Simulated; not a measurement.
GdBi3: single-point calculation

System: GdBi3 (I4/mmm, 4 atoms in the cell).
Method: DFT LDA+U, scalar-relativistic, plane waves, PAW, Ueff = 5 eV on Gd f, spin-polarised.

The structure derives from a Materials Project entry. It belongs to a series of runs on one base structure; here: coarse mesh, to find the state of the open shells. Figures and captions count atoms from 1; the log counts them from 0 in places.

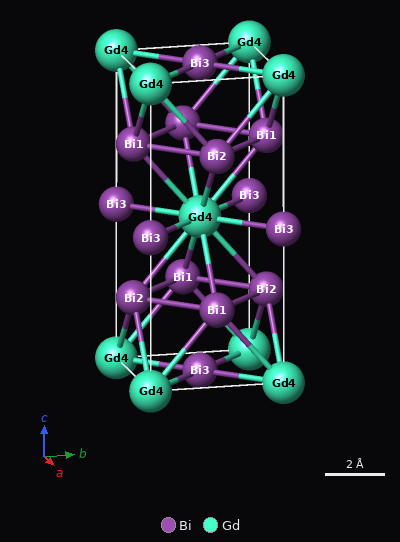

**Figure 1.** The structure as given in the input (ball-and-stick view of the cell 2 times as large as that of the calculation, set on its symmetry axes, seen slightly off an axis; atoms are numbered from 1 in the order of the input). An atom can appear more than once, as a periodic image.

Input file:
```yaml
crystal:
  lattice:
    - [-2.3425461575, 2.3425461575, 5.4184333642]
    - [2.3425461575, -2.3425461575, 5.4184333642]
    - [2.3425461575, 2.3425461575, -5.4184333642]
  atoms:
    - { symbol: Bi, position: [0.75, 0.25, 0.5] }
    - { symbol: Bi, position: [0.25, 0.75, 0.5] }
    - { symbol: Bi, position: [0.5, 0.5, 0.0] }
    - { symbol: Gd, position: [0.0, 0.0, 0.0], spin: 7.0 }
basis:
  ecutwfc: 420
  ecutrho_ratio: 4
kpoints:
  mp_grid: { grid: [4, 4, 4] }
hamiltonian:
  xc: lda
  hubbard: { sites: [{ species: Gd, l: f, u_eff: 5.0 }] }
scf:
  occupations: { method: gaussian, width: 0.05 }
output:
  forces: true
  stress: true
  eigenvalues: true
  populations: true
  hubbard: { sites: [{ species: Gd, l: f }] }
magnetization:
  spin_polarized: true
```

Run on 4 threads of Intel Xeon (Granite Rapids), 32 GiB of memory available, shared host.

Launched with:
```bash
dft run input.yaml --threads 4 --pin off --max-ram 9216MiB --backend cpu --events-out ev --progress --plain --runs-dir out
```

The program's output:
```
Bi: projections on atomic orbitals take those of the free atom [Xe 4f14] 5d10 6s2 6p3, of charge +0.00 (hamiltonian.pseudopotentials.projection_atoms); the dataset's partial waves leave at most 4.7e-5 of an orbital's norm unspanned inside its sphere
Gd: projections on atomic orbitals take those of the free atom [Kr 4d10] 4f7 5s2 5p6 5d1 6s2, of charge +0.00 (hamiltonian.pseudopotentials.projection_atoms); the dataset's partial waves leave at most 2.5e-4 of an orbital's norm unspanned inside its sphere
Engine: dft, x86_64-unknown-linux-gnu
Pseudopotentials: kind: paw
Pseudopotential: Bi, paw, valence charge 15, recommended cutoff 420 eV (normal), Bi.paw
Pseudopotential: Gd, paw, valence charge 18, recommended cutoff 420 eV (normal), Gd.paw
Functional definition: SPW92
  exchange = slater_x
  correlation = pw_c
Crystal: 4 atoms, lattice volume = 118.935 Å³
Basis set: ecut = 420 eV, 2339 PW (Γ)
Bands: 42, of which v1, the nominal top of the filled ones, is band 32 counted from 1 (31 counted from 0)
Symmetry: 16 space group operations
Space group: I4/mmm (ITA 139), of the structure as read, at distance tolerance 4.9e-5 Å
Magnetic group: BNS 139.531 (UNI 1191), of the structure as read, at distance tolerance 4.9e-5 Å
k-points: 13 of 64
Non-local potential: Bi, projectors of the file, l = 0: 2, l = 1: 2, l = 2: 2, l = 3: 2
Non-local potential: Gd, projectors of the file, l = 0: 3, l = 1: 2, l = 2: 2, l = 3: 3
PAW form: soft (Blöchl's): semilocal exchange-correlation on the pseudo side does not see the compensation charge
PAW frozen core: Bi, regenerated for the run's functional, and the local potential with it (the file was generated under x = pbe(κ = 0.804, μ = 0.2195149727645171), c = pbe(β = 0.06672455060314922))
PAW frozen core: Gd, regenerated for the run's functional, and the local potential with it (the file was generated under x = pbe(κ = 0.804, μ = 0.2195149727645171), c = pbe(β = 0.06672455060314922))
PAW one-centre angular grid: Bi, 590 points (default); XC on 64 Gauss nodes
PAW one-centre angular grid: Gd, 590 points (default); XC on 64 Gauss nodes
Initial density: superposition of atomic densities (chi_scale 0.1, normalization cell, long waves kept (reshape's long-wave potential 0.00 eV rms))
Starting moments: Σ|m| = 7 μB on 1 of 4 sites
Initial wavefunctions: pseudopotential atomic-orbital guess
Functional: x = slater, c = lda
SCF iter   1: F=—  HF=-45386.854583 eV  |F-HF|=—  |Δ(HF+E_count)|=         —  Δρ=2.36e-2 (↑2.36e-2 ↓1.83e-2)  dr2=5.58e0  dr2_m=1.26e-1  M=7.147 μB ∫|m|=7.232 μB  β_m=0.30  ethr=3.10e-3  ⟨swp⟩=6.7  Hψ=4003  notcnv=0
Mixer restart at iter 1: flushing history
preconditioner: auto → Kerker (q_TF=auto, 2.454 Å⁻¹)  [metal: Δε(μ)=0.032 eV  Ē_g=16.771 eV  σ=0.050 eV  W_gap=0.32  n_scr=32 (ndim 8)  ℏωp=26.6 eV  f_vac=0.000  D(μ)=5.06/eV (n_scr^D=36)]
spin=Collinear: Kerker preconditioning applied to the charge; magnetization (m = ρ↑ − ρ↓) channel mixes plain (no charge-response kernel on spin).
SCF iter   2: F=—  HF=-45386.116676 eV  |F-HF|=—  |Δ(HF+E_count)|=   7.38e-1  Δρ=1.57e-2 (↑1.50e-2 ↓1.57e-2)  dr2=2.51e0  dr2_m=8.81e-2  M=7.144 μB ∫|m|=7.248 μB  β_m=0.53  ethr=3.10e-3  ⟨swp⟩=2.9  Hψ=1605  notcnv=0  defer=63
preconditioner: auto → Resta (q_TF=auto, 2.454 Å⁻¹)  ε∞=3.4  [insulator: Δε(μ)=0.068 eV  Ē_g=17.044 eV  σ=0.050 eV  W_gap=0.53  n_scr=32 (ndim 8)  ℏωp=26.6 eV  f_vac=0.000  D(μ)=4.66/eV (n_scr^D=32)  ε∞_Penn≈3.4]
spin=Collinear: Resta preconditioning applied to the charge; magnetization (m = ρ↑ − ρ↓) channel mixes plain (no charge-response kernel on spin).
SCF iter   3: F=—  HF=-45385.727836 eV  |F-HF|=—  |Δ(HF+E_count)|=   3.89e-1  Δρ=7.04e-3 (↑5.90e-3 ↓7.04e-3)  dr2=7.39e-2  dr2_m=3.84e-2  M=7.203 μB ∫|m|=7.250 μB  β_m=0.57  ethr=3.10e-3  ⟨swp⟩=3.0  Hψ=1716  notcnv=0  defer=64
SCF iter   4: F=—  HF=-45385.838754 eV  |F-HF|=—  |Δ(HF+E_count)|=   1.11e-1  Δρ=5.69e-3 (↑1.67e-3 ↓5.69e-3)  dr2=2.35e-2  dr2_m=1.31e-2  M=7.314 μB ∫|m|=7.334 μB  β_m=0.78  ethr=1.17e-4  ⟨swp⟩=2.7  Hψ=2337  notcnv=0  defer=65
SCF iter   5: F=—  HF=-45385.939732 eV  |F-HF|=—  |Δ(HF+E_count)|=   1.01e-1  Δρ=1.03e-3 (↑4.47e-4 ↓1.03e-3)  dr2=1.96e-3  dr2_m=2.31e-4  M=7.387 μB ∫|m|=7.401 μB  β_m=0.74  ethr=3.73e-5  ⟨swp⟩=3.0  Hψ=2225  notcnv=0  defer=65
SCF iter   6: F=—  HF=-45385.942634 eV  |F-HF|=—  |Δ(HF+E_count)|=   2.90e-3  Δρ=2.07e-4 (↑1.48e-4 ↓2.07e-4)  dr2=6.45e-5  dr2_m=1.26e-5  M=7.372 μB ∫|m|=7.391 μB  β_m=0.85  ethr=3.12e-6  ⟨swp⟩=2.0  Hψ=2126  notcnv=0  defer=65
SCF iter   7: F=—  HF=-45385.942810 eV  |F-HF|=—  |Δ(HF+E_count)|=   1.76e-4  Δρ=4.89e-5 (↑4.04e-5 ↓4.89e-5)  dr2=1.32e-5  dr2_m=5.71e-7  M=7.370 μB ∫|m|=7.390 μB  β_m=0.88  ethr=1.02e-7  ⟨swp⟩=2.0  Hψ=2028  notcnv=0  defer=65
SCF iter   8: F=—  HF=-45385.942807 eV  |F-HF|=—  |Δ(HF+E_count)|=   3.11e-6  Δρ=2.53e-5 (↑1.56e-5 ↓2.53e-5)  dr2=1.12e-6  dr2_m=3.42e-7  M=7.369 μB ∫|m|=7.389 μB  β_m=0.93  ethr=2.09e-8  ⟨swp⟩=2.0  Hψ=1905  notcnv=0  defer=65
SCF iter   9: F=—  HF=-45385.942809 eV  |F-HF|=—  |Δ(HF+E_count)|=   1.92e-6  Δρ=5.56e-6 (↑1.58e-6 ↓5.56e-6)  dr2=6.14e-8  dr2_m=6.18e-9  M=7.369 μB ∫|m|=7.390 μB  β_m=0.96  ethr=1.77e-9  ⟨swp⟩=2.0  Hψ=1912  notcnv=0  defer=65
SCF iter  10: F=-45385.942809 eV  HF=-45385.942809 eV  |F-HF|=8.00e-11  |Δ(HF+E_count)|=   2.89e-8  Δρ=6.14e-7 (↑6.14e-7 ↓4.79e-7)  dr2=7.36e-10  dr2_m=1.78e-10  M=7.369 μB ∫|m|=7.389 μB  ethr=9.75e-11  ⟨swp⟩=9.3  Hψ=4538  notcnv=0
SCF 1 converged in 10 iterations: F = -45385.942809 eV  dr2 = 7.36e-10
  greatest PAW one-centre occupation: 0.997 electrons in one spin orbital (limit 2), on the Gd atom at site 3 (counted from 0), in its partial waves of l = 0
```

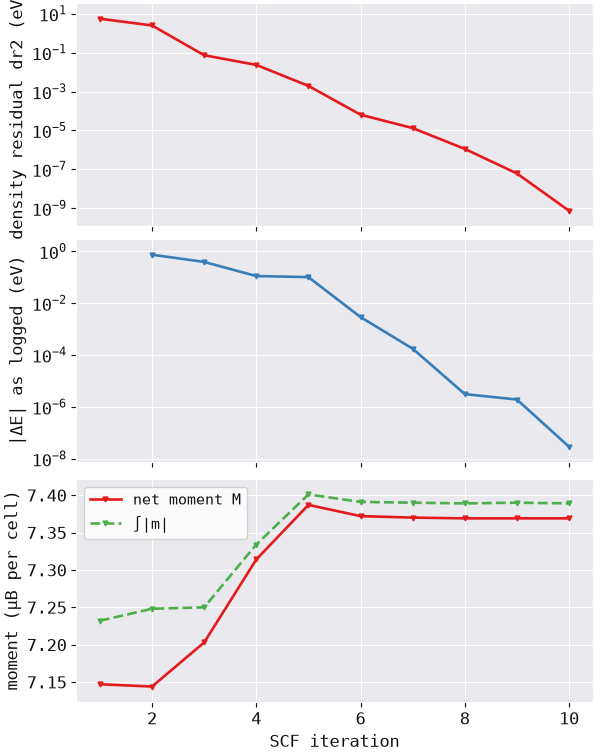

**Figure 2.** Convergence of the self-consistent field: density residual dr2, size of the energy change and magnetic moment against the SCF iteration. The residual falls at every step. The net moment goes from 7.1 to 7.4 μB per cell.

```
SCF converged after 10 iterations
Magnetization: 7.3690 μB (35.1845 up, 27.8155 down)
Absolute magnetization: 7.3906 μB (∫|ρ↑−ρ↓|, with the PAW one-centre terms)
Spin contamination: 0.0242 ħ² per cell (⟨S²⟩ above its minimum at these occupations)
Per-site moments (μB) at R_I (Å): [(0.007538634830890687, 1.3665549753988608), (0.007538634830890841, 1.3665549753988608), (0.030092468761394847, 1.3665549753988608), (7.159688846885525, 1.3665549753988608)]
Free energy (F): -45385.942809 eV
Harris-Foulkes:  -45385.942809 eV  (|F-HF|=8.00e-11)
Internal energy: -45385.938104 eV  (E = F + TS)
E sigma→0 (E₀):  -45385.940456 eV
Entropy (-TS):   -0.004705 eV (-1.176 meV/atom)
Fermi energy:    12.491740 eV
--- Per-component energies (eV) ---
  E_band       = -260.421593
  E_kinetic    = 1316.239849
  E_local      = -6161.217112  (includes V_loc(G=0)·N_el)
  E_nonlocal   = 1982.504956
  E_hartree    = 2141.201090
  E_xc         = -684.785476
  E_vxc        = -689.044203  (∫ρ·V_xc dr)
  E_hubbard    = 0.090057  (on-site DFT+U / exact-exchange correction)
  E_vhub       = -17.398606  (the Hubbard potential's part of the band-sum identity)
  E_paw        = -37303.112701  (= ΣΔE_a)
  E_vpaw       = -973.907249  (= ΣTr[D̂ρ^β])
  E_aug_tail   = -0.001563  (compensation charges beyond the density's cutoff)
  E_ewald      = -6678.121584
  E_core_change = 1.264379  (= ΣΔE_core)
  E_smearing   = -0.004705  (= −TS)
  E_closure    = 0.000000  (closes the sum)
  Σ components = -45385.942809   (vs F -45385.942809, Δ=0.00e0)
--- Forces (eV/Å), atoms counted from 1 ---
  atom   1  Bi    -0.00000000     0.00000000     0.00000000
  atom   2  Bi     0.00000000     0.00000000     0.00000000
  atom   3  Bi    -0.00000000     0.00000000     0.00000000
  atom   4  Gd    -0.00000000     0.00000000    -0.00000000
  max |Σ_I F_I| component: 6.94e-18 eV/Å
--- Stress (GPa, compression-positive) ---
       -3.235794       0.000000       0.000000
        0.000000      -3.235794       0.000000
        0.000000       0.000000      -2.860024
  P = ⅓ Tr σ = -3.1105 GPa (-31.105 kbar)
--- Band table (eV; the first three rows and the last of 26) ---
  k-point 0 ↑: bands = ["-33.4268", "-10.8030", "-10.7905", "-10.7905", "-10.3091", "-10.1809", "-10.1584", "-10.1138", "-10.1138", "-10.0720", "-10.0720", "-10.0343", "-10.0160", "-9.9930", "-9.9292", "-9.9259", "-9.9259", "-9.8740", "-9.8402", "-0.5906", "2.5043", "3.5147", "4.3178", "4.3208", "4.3208", "4.3276", "4.3276", "4.3278", "4.3936", "8.2627", "9.3476", "9.3476", "10.6493", "11.6636", "11.6636", "13.8078", "13.8198", "13.8410", "14.4694", "15.2073", "15.2073", "15.6536"]
  k-point 1 ↑: bands = ["-33.4263", "-10.8463", "-10.8067", "-10.7977", "-10.2418", "-10.1481", "-10.1386", "-10.0932", "-10.0931", "-10.0912", "-10.0843", "-10.0690", "-10.0612", "-9.9992", "-9.9740", "-9.9285", "-9.9200", "-9.8337", "-9.8294", "0.1770", "2.4787", "2.4811", "4.3220", "4.3222", "4.3242", "4.3260", "4.3275", "4.3349", "4.3608", "7.9348", "9.2793", "9.4616", "9.6802", "10.9712", "12.2326", "13.7534", "13.9635", "14.2191", "15.0600", "15.1883", "15.2162", "16.2280"]
  k-point 2 ↑: bands = ["-33.4258", "-10.8105", "-10.8096", "-10.8027", "-10.2120", "-10.2116", "-10.1536", "-10.1120", "-10.1107", "-10.1035", "-10.0522", "-10.0470", "-10.0262", "-9.9900", "-9.9817", "-9.9391", "-9.9177", "-9.8735", "-9.8235", "1.7022", "1.7576", "1.7966", "4.3180", "4.3183", "4.3227", "4.3253", "4.3274", "4.3296", "4.3379", "7.5338", "8.0323", "8.7374", "10.1670", "11.0264", "12.6295", "14.1123", "14.2064", "14.6429", "14.7219", "15.0904", "15.3729", "16.8990"]
  k-point 12 ↓: bands = ["-30.4346", "-10.3068", "-10.2052", "-10.1539", "-10.1532", "-10.1532", "-10.0535", "-10.0535", "-10.0314", "-10.0274", "-9.9730", "-9.9279", "-9.9074", "-9.9074", "-9.8718", "-9.8274", "-8.5474", "-8.5345", "-8.5345", "0.1134", "1.3352", "3.5211", "9.2301", "9.2301", "10.0819", "12.4751", "12.9135", "12.9342", "12.9342", "13.3030", "13.8732", "13.8732", "14.3740", "14.4244", "14.4269", "14.4269", "14.6193", "14.6349", "14.6399", "14.6399", "14.6656", "15.3309"]
Occupation matrices written to [file]
--- Löwdin populations: 4 sites ---
  site symbol       q [e]    m [muB]
     0     Bi     15.0224     0.0038
     1     Bi     15.0224     0.0038
     2     Bi     15.0772     0.0430
     3     Gd     17.7415     7.3132
  spilling = 0.002166 (of n_electrons = 63.000000)
--- Occupation matrices: 1 shell (run DFT+U table (all-electron-ortho-atomic); ε = 7.55e-4) ---
  Gd3 f_4F: site group D4h (4/mmm)
  Gd3 f_4F up     Tr n = 6.9976  λ = 0.999 0.999 1.000 1.000 1.000 1.000 1.000  [7× z3 0.14 (T1u 0.43) Eu(0.57)]
  Gd3 f_4F dn     Tr n = 0.0339  λ = 0.002 0.002 0.002 0.002 0.006 0.010 0.010  [4× z3 0.25 (T1u 0.71) Eu(0.50) | z(x2-y2) 1.00 (T2u 1.00) B2u(1.00) | 2× x(x2-3y2) 0.32 (T2u 0.93) Eu(1.00)]
  Tr n, λ and their labels are of the run-group-symmetrised matrices; stabiliser: 16 of 32 elements of G0×{1,Θ} (closed), max defect 2.7e-15 at τ = 1.6e-4
```

File populations.tsv:
```
# site	symbol	l	j	q_up	q_dn
# orbitals = lowdin
# n_electrons = 63.000000
# spilling = 0.002166
# projection_atom_Bi: [Xe 4f14] 5d10 6s2 6p3
# projection_atom_Gd: [Kr 4d10] 4f7 5s2 5p6 5d1 6s2
0	Bi	0_6S	-	0.944059	0.938362
0	Bi	1_6P	-	1.571071	1.573219
0	Bi	2_5D	-	4.997975	4.997732
1	Bi	0_6S	-	0.944059	0.938362
1	Bi	1_6P	-	1.571071	1.573219
1	Bi	2_5D	-	4.997975	4.997732
2	Bi	0_6S	-	0.906202	0.904190
2	Bi	1_6P	-	1.656877	1.616080
2	Bi	2_5D	-	4.997003	4.996815
3	Gd	0_5S	-	0.990904	0.993097
3	Gd	0_6S	-	0.241146	0.218093
3	Gd	1_5P	-	2.995184	2.991614
3	Gd	2_5D	-	1.301903	0.973932
3	Gd	3_4F	-	6.998211	0.037463
```

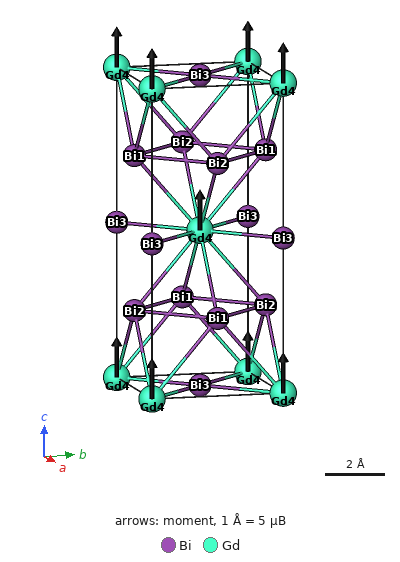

**Figure 3.** Magnetic moments of the sites as black arrows (ball-and-stick view of the cell 2 times as large as that of the calculation, set on its symmetry axes, seen slightly off an axis; atoms are numbered from 1 in the order of the input); small moments hardly show. The run is collinear, so the axis drawn is arbitrary. Site moments: Gd4 (7.16 μB). They are counted near the atoms and needn't add up to the moment of the cell.

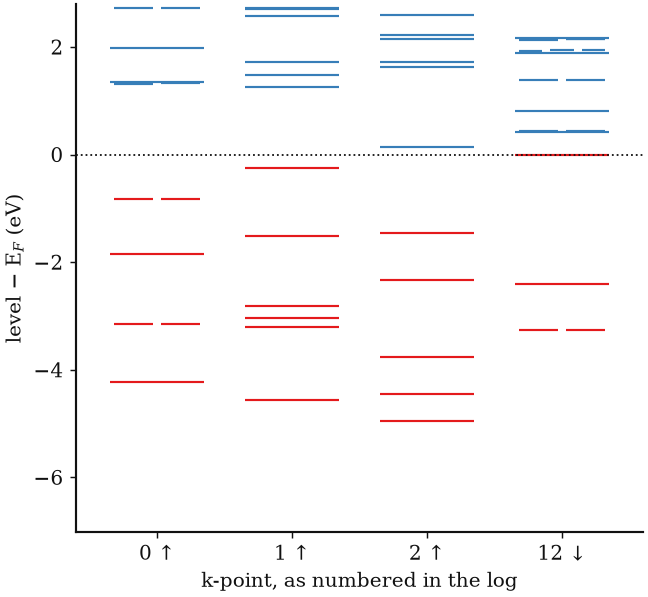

**Figure 4.** Kohn–Sham levels near the Fermi level (dotted) at the few k-points that the log prints; levels within 0.02 eV of each other stand side by side. The system is metallic on the full mesh.

Summary:

```csv
quantity,value
outcome,converged
space group (tolerance 0.01 Å),I4/mmm (139)
electrons treated,63
free energy,−45385.9428 eV
Fermi energy,12.492 eV
gap on the k-point mesh,none (metallic)
net moment of the cell,7.37 μB
integrated absolute moment,7.39 μB
pressure,−3.11 GPa
largest force (length of the vector),under 0.001 eV/Å
wall time,2.5 s (CPU time 8 s)
peak memory,0.66 GiB
```

DFT+U on an f shell has many self-consistent states, and spin–orbit coupling is left out here.
